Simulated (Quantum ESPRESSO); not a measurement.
## Relaxation of cell and atoms, with input and output: Pb (part 1 of 3)

The run: relaxation of cell and atoms of Pb (1 atom in the cell). Method and program: Kohn-Sham DFT of a periodic cell, LDA, JTH 2.0 LDA, no spin polarisation (Quantum ESPRESSO 7.5).

The structure derives from an entry of the Crystallography Open Database.

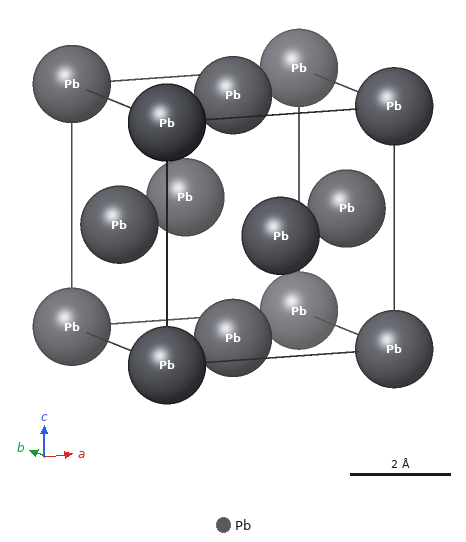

**Figure 1.** The structure (spheres-only view of the cell 4 times as large as that of the calculation, set on its symmetry axes, seen slightly off an axis). An atom can appear more than once, as a periodic image.

**The input**
```
&CONTROL
  calculation = 'vc-relax'
  prefix = 'pwscf'
  outdir = './tmp'
  pseudo_dir = './pseudo'
  tprnfor = .true.
  tstress = .true.
  disk_io = 'low'
  nstep = 40
  forc_conv_thr = 0.0004
  etot_conv_thr = 1d-05
/
&SYSTEM
  ibrav = 0
  nat = 1
  ntyp = 1
  ecutwfc = 45
  ecutrho = 270
  nbnd = 13
  occupations = 'smearing'
  smearing = 'fd'
  degauss = 0.00367493
/
&ELECTRONS
  conv_thr = 2d-10
  electron_maxstep = 120
  mixing_beta = 0.5
/
&IONS
  ion_dynamics = 'bfgs'
/
&CELL
  cell_dynamics = 'bfgs'
  press = 0
  press_conv_thr = 0.3
/
ATOMIC_SPECIES
Pb   207.2000 Pb.LDA_PW-JTH.UPF
CELL_PARAMETERS angstrom
   0.0000000000    2.4750200000    2.4750200000
   2.4750200000    0.0000000000    2.4750200000
   2.4750200000    2.4750200000    0.0000000000
ATOMIC_POSITIONS angstrom
Pb     0.0000000000    0.0000000000    0.0000000000
K_POINTS automatic
9 9 9 0 0 0
```

Run on 1 thread of Arm Neoverse V2, 24 GiB of memory available, shared host.

Command:
```bash
OMP_NUM_THREADS=1 pw.x -in pw.in > pw.out
```

**Output**
```
This program is part of the open-source Quantum ESPRESSO suite
     for quantum simulation of materials; please cite
         "P. Giannozzi et al., J. Phys.:Condens. Matter 21 395502 (2009);
         "P. Giannozzi et al., J. Phys.:Condens. Matter 29 465901 (2017);
         "P. Giannozzi et al., J. Chem. Phys. 152 154105 (2020);
          URL
     in publications or presentations arising from this work. More details at

     file Pb.LDA_PW-JTH.UPF: wavefunction(s)  0S 6P 0P 5D 0D renormalized
     Message from routine setup:
     using ibrav=0 with symmetry is DISCOURAGED, use correct ibrav instead

     G-vector sticks info
     --------------------
     sticks:   dense  smooth     PW     G-vecs:    dense   smooth      PW
     Sum         817     547    163                15353     8363    1459

     Using Slab Decomposition

     bravais-lattice index     =            0
     lattice parameter (alat)  =       6.6144  a.u.
     unit-cell volume          =     204.6269 (a.u.)^3
     number of atoms/cell      =            1
     number of atomic types    =            1
     number of electrons       =        14.00
     number of Kohn-Sham states=           13
     kinetic-energy cutoff     =      45.0000  Ry
     charge density cutoff     =     270.0000  Ry
     scf convergence threshold =      2.0E-10
     mixing beta               =       0.5000
     number of iterations used =            8  plain     mixing
     energy convergence thresh.=      1.0E-05
     force convergence thresh. =      4.0E-04
     press convergence thresh. =      3.0E-01
     Exchange-correlation= SLA PW NOGX NOGC
                           (   1   4   0   0   0   0   0)
     nstep                     =           40

     celldm(1)=   6.614432  celldm(2)=   0.000000  celldm(3)=   0.000000
     celldm(4)=   0.000000  celldm(5)=   0.000000  celldm(6)=   0.000000

     crystal axes: (cart. coord. in units of alat)
               a(1) = (   0.000000   0.707107   0.707107 )
               a(2) = (   0.707107   0.000000   0.707107 )
               a(3) = (   0.707107   0.707107   0.000000 )

     reciprocal axes: (cart. coord. in units 2 pi/alat)
               b(1) = ( -0.707107  0.707107  0.707107 )
               b(2) = (  0.707107 -0.707107  0.707107 )
               b(3) = (  0.707107  0.707107 -0.707107 )

     PseudoPot. # 1 for Pb read from file:
     Pb.LDA_PW-JTH.UPF
     Pseudo is Projector augmented-wave + core cor, Zval = 14.0
     Generated using ATOMPAW code
     Shape of augmentation charge: BESSEL
     Using radial grid of 1130 points,  6 beta functions with:
                l(1) =   0
                l(2) =   0
                l(3) =   1
                l(4) =   1
                l(5) =   2
                l(6) =   2
     Q(r) pseudized with 0 coefficients

     atomic species   valence    mass     pseudopotential
     Pb               14.00   207.20000     Pb( 1.00)

     48 Sym. Ops., with inversion, found

   Cartesian axes

     site n.     atom                  positions (alat units)
         1        Pb     tau(   1) = (   0.0000000   0.0000000   0.0000000  )

     number of k points=    35  Fermi-Dirac smearing, width (Ry)=  0.0037
                       cart. coord. in units 2pi/alat
        k(    1) = (   0.0000000   0.0000000   0.0000000), wk =   0.0027435
        k(    2) = (   0.0785674   0.0785674  -0.0785674), wk =   0.0219479
        k(    3) = (   0.1571348   0.1571348  -0.1571348), wk =   0.0219479
        k(    4) = (   0.2357023   0.2357023  -0.2357023), wk =   0.0219479
        k(    5) = (   0.3142697   0.3142697  -0.3142697), wk =   0.0219479
        k(    6) = (   0.1571348   0.0000000  -0.0000000), wk =   0.0164609
        k(    7) = (   0.2357023   0.0785674  -0.0785674), wk =   0.0658436
        k(    8) = (   0.3142697   0.1571348  -0.1571348), wk =   0.0658436
        k(    9) = (   0.3928371   0.2357023  -0.2357023), wk =   0.0658436
        k(   10) = (  -0.2357023  -0.3928371   0.3928371), wk =   0.0658436
        k(   11) = (  -0.1571348  -0.3142697   0.3142697), wk =   0.0658436
        k(   12) = (  -0.0785674  -0.2357023   0.2357023), wk =   0.0658436
        k(   13) = (  -0.0000000  -0.1571348   0.1571348), wk =   0.0329218
        k(   14) = (   0.3142697   0.0000000  -0.0000000), wk =   0.0164609
        k(   15) = (   0.3928371   0.0785674  -0.0785674), wk =   0.0658436
        k(   16) = (   0.4714045   0.1571348  -0.1571348), wk =   0.0658436
        k(   17) = (  -0.1571348  -0.4714045   0.4714045), wk =   0.0658436
        k(   18) = (  -0.0785674  -0.3928371   0.3928371), wk =   0.0658436
        k(   19) = (  -0.0000000  -0.3142697   0.3142697), wk =   0.0329218
        k(   20) = (   0.4714045   0.0000000  -0.0000000), wk =   0.0164609
        k(   21) = (   0.5499719   0.0785674  -0.0785674), wk =   0.0658436
        k(   22) = (  -0.0785674  -0.5499719   0.5499719), wk =   0.0658436
        k(   23) = (  -0.0000000  -0.4714045   0.4714045), wk =   0.0329218
        k(   24) = (   0.6285394   0.0000000  -0.0000000), wk =   0.0164609
        k(   25) = (  -0.0000000  -0.6285394   0.6285394), wk =   0.0329218
        k(   26) = (   0.3142697   0.1571348  -0.0000000), wk =   0.0658436
        k(   27) = (   0.3928371   0.2357023  -0.0785674), wk =   0.1316872
        k(   28) = (  -0.2357023  -0.3928371   0.5499719), wk =   0.1316872
        k(   29) = (   0.4714045   0.1571348  -0.0000000), wk =   0.0658436
        k(   30) = (  -0.1571348  -0.4714045   0.6285394), wk =   0.1316872
        k(   31) = (  -0.0785674  -0.3928371   0.5499719), wk =   0.1316872
        k(   32) = (  -0.0000000  -0.3142697   0.4714045), wk =   0.0658436
        k(   33) = (  -0.0785674  -0.5499719   0.7071068), wk =   0.0658436
        k(   34) = (  -0.0000000  -0.4714045   0.6285394), wk =   0.0658436
        k(   35) = (  -0.0785674  -0.3928371   0.7071068), wk =   0.0658436

     Dense  grid:    15353 G-vectors     FFT dimensions: (  36,  36,  36)

     Smooth grid:     8363 G-vectors     FFT dimensions: (  30,  30,  30)

     Initial potential from superposition of free atoms

     starting charge      13.9982, renormalised to      14.0000
     Starting wfcs are   18 randomized atomic wfcs

     Self-consistent Calculation

     iteration #  1     ecut=    45.00 Ry     beta= 0.50
     Davidson diagonalization with overlap
     ethr =  1.00E-02,  avg # of iterations =  9.4

     Threshold (ethr) on eigenvalues was too large:
     Diagonalizing with lowered threshold

     Davidson diagonalization with overlap
     c_bands:  1 eigenvalues not converged
     c_bands:  1 eigenvalues not converged
     c_bands:  1 eigenvalues not converged
     c_bands:  1 eigenvalues not converged
     c_bands:  2 eigenvalues not converged
     c_bands:  1 eigenvalues not converged
     ethr =  2.39E-05,  avg # of iterations = 12.0

     total energy              =    -848.23857145 Ry
     estimated scf accuracy    <       0.00350814 Ry

     iteration #  2     ecut=    45.00 Ry     beta= 0.50
     Davidson diagonalization with overlap
     ethr =  2.51E-05,  avg # of iterations =  2.9

     total energy              =    -848.23932155 Ry
     estimated scf accuracy    <       0.00011734 Ry

     iteration #  3     ecut=    45.00 Ry     beta= 0.50
     Davidson diagonalization with overlap
     c_bands:  1 eigenvalues not converged
     c_bands:  1 eigenvalues not converged
     c_bands:  1 eigenvalues not converged
     ethr =  8.38E-07,  avg # of iterations =  7.3

     total energy              =    -848.23933827 Ry
     estimated scf accuracy    <       0.00003196 Ry

     iteration #  4     ecut=    45.00 Ry     beta= 0.50
     Davidson diagonalization with overlap
     c_bands:  1 eigenvalues not converged
     ethr =  2.28E-07,  avg # of iterations =  2.2

     total energy              =    -848.23933951 Ry
     estimated scf accuracy    <       0.00000189 Ry

     iteration #  5     ecut=    45.00 Ry     beta= 0.50
     Davidson diagonalization with overlap
     ethr =  1.35E-08,  avg # of iterations =  4.1

     total energy              =    -848.23934047 Ry
     estimated scf accuracy    <       0.00000009 Ry

     iteration #  6     ecut=    45.00 Ry     beta= 0.50
     Davidson diagonalization with overlap
     ethr =  6.51E-10,  avg # of iterations =  4.3

     total energy              =    -848.23934056 Ry
     estimated scf accuracy    <          8.6E-09 Ry

     iteration #  7     ecut=    45.00 Ry     beta= 0.50
     Davidson diagonalization with overlap
     ethr =  6.17E-11,  avg # of iterations =  3.4

     total energy              =    -848.23934056 Ry
     estimated scf accuracy    <          9.4E-10 Ry

     iteration #  8     ecut=    45.00 Ry     beta= 0.50
     Davidson diagonalization with overlap
     ethr =  6.70E-12,  avg # of iterations =  4.1

     total energy              =    -848.23934056 Ry
     estimated scf accuracy    <          6.2E-10 Ry

     iteration #  9     ecut=    45.00 Ry     beta= 0.50
     Davidson diagonalization with overlap
     ethr =  4.44E-12,  avg # of iterations =  2.0

     End of self-consistent calculation

          k = 0.0000 0.0000 0.0000 (  1037 PWs)   bands (ev):

    -6.8675  -6.8675  -6.8675  -6.7246  -6.7246  -1.7005  17.4194  17.4194
    17.4194  20.0011  21.4836  22.6808  22.6808

          k = 0.0786 0.0786-0.0786 (  1028 PWs)   bands (ev):

    -6.8681  -6.8508  -6.8508  -6.7247  -6.7247  -1.4638  15.1006  17.1450
    17.1450  19.5945  22.4682  23.1700  23.1701

          k = 0.1571 0.1571-0.1571 (  1040 PWs)   bands (ev):

    -6.8734  -6.8309  -6.8309  -6.7019  -6.7019  -0.7554  11.6584  16.5541
    16.5541  19.2416  22.0630  22.8031  22.8032

          k = 0.2357 0.2357-0.2357 (  1044 PWs)   bands (ev):

    -6.8852  -6.8404  -6.8404  -6.6424  -6.6424   0.3794   8.5553  15.9826
    15.9826  19.1447  20.7626  21.9162  21.9162

          k = 0.3143 0.3143-0.3143 (  1044 PWs)   bands (ev):

    -6.8957  -6.8538  -6.8538  -6.5953  -6.5953   1.6286   6.2973  15.6427
    15.6427  19.3270  19.8787  21.4654  21.4654

          k = 0.1571 0.0000-0.0000 (  1018 PWs)   bands (ev):

    -6.8870  -6.8330  -6.8330  -6.7453  -6.7101  -1.3850  15.7579  16.2746
    16.2746  19.1499  21.7080  23.8306  24.1915

          k = 0.2357 0.0786-0.0786 (  1027 PWs)   bands (ev):

    -6.8959  -6.8085  -6.8022  -6.7516  -6.6857  -0.8338  12.8222  15.4579
    15.9530  19.2745  20.4793  23.3842  24.5660

          k = 0.3143 0.1571-0.1571 (  1043 PWs)   bands (ev):

    -6.8942  -6.8248  -6.8028  -6.7051  -6.6321   0.1644   9.6666  14.9391
    15.1484  18.7394  21.3833  23.2901  23.5734

          k = 0.3928 0.2357-0.2357 (  1038 PWs)   bands (ev):

    -6.8916  -6.8441  -6.8187  -6.6479  -6.5906   1.4325   7.1086  14.3137
    14.8325  18.3938  21.4653  22.6702  23.2048

          k =-0.2357-0.3928 0.3928 (  1048 PWs)   bands (ev):

    -6.8832  -6.8532  -6.8273  -6.6139  -6.5969   2.0174   6.2013  13.7470
    15.1848  18.5472  21.0109  22.1150  23.5475

          k =-0.1571-0.3143 0.3143 (  1038 PWs)   bands (ev):

    -6.8716  -6.8476  -6.8206  -6.6522  -6.6201   1.0052   7.8706  13.5935
    15.9520  19.1641  20.7308  21.9250  24.2842

          k =-0.0786-0.2357 0.2357 (  1043 PWs)   bands (ev):

    -6.8701  -6.8297  -6.8069  -6.7241  -6.6582  -0.2142  10.6665  13.9112
    16.9153  20.1402  20.7145  22.1323  23.6409

          k =-0.0000-0.1571 0.1571 (  1031 PWs)   bands (ev):

    -6.8725  -6.8282  -6.8276  -6.7429  -6.6998  -1.0695  13.5771  14.9697
    17.5036  20.1120  21.8472  22.5447  22.8317

          k = 0.3143 0.0000-0.0000 (  1030 PWs)   bands (ev):

    -6.9360  -6.8042  -6.7432  -6.7432  -6.6732  -0.4421  13.0354  14.4412
    14.4412  18.0580  18.5068  26.4498  26.4499

          k = 0.3928 0.0786-0.0786 (  1035 PWs)   bands (ev):

    -6.9464  -6.8348  -6.7226  -6.6978  -6.6278   0.4004  10.7170  13.4499
    13.7947  17.5586  18.9348  25.6784  25.8892

          k = 0.4714 0.1571-0.1571 (  1040 PWs)   bands (ev):

    -6.9318  -6.8340  -6.7366  -6.6801  -6.5851   1.5722   8.2875  12.1644
    13.6356  17.2671  21.2461  24.4532  24.8352

          k =-0.1571-0.4714 0.4714 (  1051 PWs)   bands (ev):

    -6.9118  -6.8039  -6.7517  -6.6809  -6.5934   2.4737   6.8938  11.1846
    14.0057  17.4219  23.4715  24.0620  24.2117

          k =-0.0786-0.3928 0.3928 (  1044 PWs)   bands (ev):

    -6.8835  -6.8035  -6.7561  -6.6661  -6.6530   1.9259   7.7681  10.7477
    14.8661  17.9886  22.9767  23.6046  25.5270

          k =-0.0000-0.3143 0.3143 (  1047 PWs)   bands (ev):

    -6.8511  -6.8395  -6.7508  -6.7319  -6.6463   0.7452   9.6488  11.3536
    16.0333  18.9697  22.2553  23.1372  23.6709

          k = 0.4714 0.0000-0.0000 (  1030 PWs)   bands (ev):

    -6.9914  -6.8804  -6.6367  -6.6367  -6.6308   1.0783  10.0255  12.9884
    12.9884  16.5422  17.3139  28.2353  28.2358

          k = 0.5500 0.0786-0.0786 (  1043 PWs)   bands (ev):

    -6.9911  -6.8972  -6.6459  -6.6130  -6.5800   2.0906   8.5058  11.5179
    12.6827  16.4662  18.2461  27.2406  27.4713

          k =-0.0786-0.5500 0.5500 (  1036 PWs)   bands (ev):

    -6.9597  -6.8562  -6.6641  -6.6439  -6.5827   2.9815   7.6618   9.6683
    12.9344  16.6490  20.8155  26.3497  26.4408

          k =-0.0000-0.4714 0.4714 (  1035 PWs)   bands (ev):

    -6.9228  -6.7628  -6.7157  -6.6921  -6.6277   2.8358   8.2986   8.5634
    13.7126  17.1374  23.9371  25.5767  25.6412

          k = 0.6285 0.0000-0.0000 (  1042 PWs)   bands (ev):

    -7.0274  -6.9343  -6.6031  -6.5645  -6.5645   2.8535   7.3724  12.2073
    12.2073  15.7019  16.9485  28.6212  30.1994

          k =-0.0000-0.6285 0.6285 (  1039 PWs)   bands (ev):

    -7.0088  -6.9241  -6.6128  -6.5774  -6.5630   3.2960   7.0292  10.9136
    12.2951  16.1358  18.0249  28.0049  29.5541

          k = 0.3143 0.1571-0.0000 (  1036 PWs)   bands (ev):

    -6.9025  -6.8137  -6.7621  -6.7471  -6.6521  -0.1354  11.4118  13.1637
    15.6945  19.4626  19.7158  23.0729  25.1196

          k = 0.3928 0.2357-0.0786 (  1043 PWs)   bands (ev):

    -6.8861  -6.8365  -6.7671  -6.6949  -6.6197   0.9606   9.0021  12.2172
    14.6754  19.0333  21.1995  22.4530  24.7767

          k =-0.2357-0.3928 0.5500 (  1047 PWs)   bands (ev):

    -6.8714  -6.8540  -6.7641  -6.6692  -6.5989   2.1182   6.9846  12.0198
    13.8979  18.8228  21.1035  24.5959  24.9114

          k = 0.4714 0.1571-0.0000 (  1044 PWs)   bands (ev):

    -6.9475  -6.8599  -6.7137  -6.6389  -6.6102   1.3388   9.4725  11.7844
    12.9442  18.0716  18.9349  24.3645  28.1818

          k =-0.1571-0.4714 0.6285 (  1049 PWs)   bands (ev):
```

Run time: the LDA cell relaxation behind this needed 75 s on one thread of Arm Neoverse V2. The machine was shared with other jobs, which can slow a run.
